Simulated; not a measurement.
Input of the run:

```
crystal:
  lattice:
    - [5.5037399118, 0.0, 0.0]
    - [-2.7518699559, 4.7663785794, 0.0]
    - [0.0, 0.0, 4.3666283773]
  atoms:
    - { symbol: Ru, position: [0.1667199727, 0.3334399453, 0.25] }
    - { symbol: Ru, position: [0.6665600547, 0.8332800273, 0.25] }
    - { symbol: Ru, position: [0.1667199727, 0.8332800273, 0.25] }
    - { symbol: Ru, position: [0.8332800273, 0.6665600547, 0.75] }
    - { symbol: Ru, position: [0.3334399453, 0.1667199727, 0.75] }
    - { symbol: Ru, position: [0.8332800273, 0.1667199727, 0.75] }
    - { symbol: W, position: [0.3333333333, 0.6666666667, 0.75] }
    - { symbol: W, position: [0.6666666667, 0.3333333333, 0.25] }
basis:
  ecutwfc: 500
kpoints:
  mp_grid: { grid: [12, 12, 10] }
  band_path:
    path:
      - [[0.0, 0.0, 0.0], [0.5, 0.0, 0.0], [0.33333333, 0.33333333, 0.0], [0.0, 0.0, 0.0], [0.0, 0.0, 0.5], [0.5, 0.0, 0.5], [0.33333333, 0.33333333, 0.5], [0.0, 0.0, 0.5]]
      - [[0.5, 0.0, 0.5], [0.5, 0.0, 0.0]]
      - [[0.33333333, 0.33333333, 0.5], [0.33333333, 0.33333333, 0.0]]
    npoints: 14
hamiltonian:
  xc: r2scan
scf:
  occupations: { method: gaussian, width: 0.1 }
  n_extra_bands: 20
output:
  forces: true
  stress: true
  eigenvalues: true
  populations: true
  dos: { projected: true, de: 0.02, nscf_kmesh: { grid: [15, 15, 12] } }
  bader: true
  write_density: true
  write_potential: true
  elf: true
  volumetric_format: npy
```

Command:
```bash
dft run input.yaml --threads 1 --pin off --max-ram 2560MiB --backend cpu --events-out ev --progress --plain --runs-dir out
```

What does the calculation give for the electronic structure? The path is Γ–M–K–Γ–A–L–H–A|L–M|H–K.

A metal: 7 bands cross the Fermi level along this path. Bands cross the Fermi level on Γ–M, K–Γ, Γ–A, A–L, H–A, L–M and H–K, and not on M–K and L–H. At K the nearest levels lie 0.15 eV below and 0.45 eV above the Fermi level. The density of states at the Fermi level isn't well fixed here: it changes fast, and within 0.3 eV it runs from 4.5 to 12 per eV and cell.

The cell is at −6 GPa in this functional. Spin-orbit coupling is left out, which matters for W.

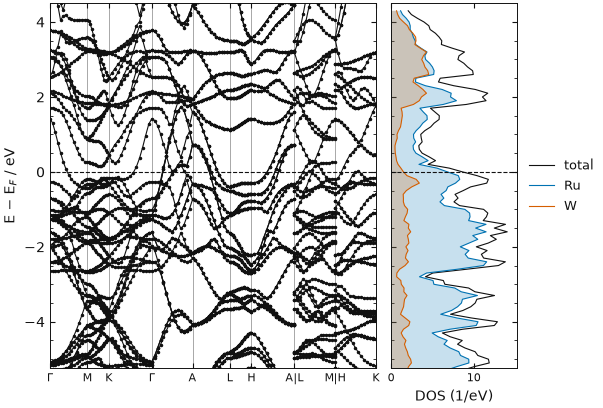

Band structure and density of states. Energies are counted from the Fermi level. The partial curves are projected on Löwdin-orthogonalised atomic shells.

Cost: the r2SCAN single point behind this (8 atoms in its input) took 4.4 min on one thread of Intel Xeon Platinum 8488C (Sapphire Rapids), with a peak memory of 1.8 GiB. The host was shared with other jobs. The program was a development build.
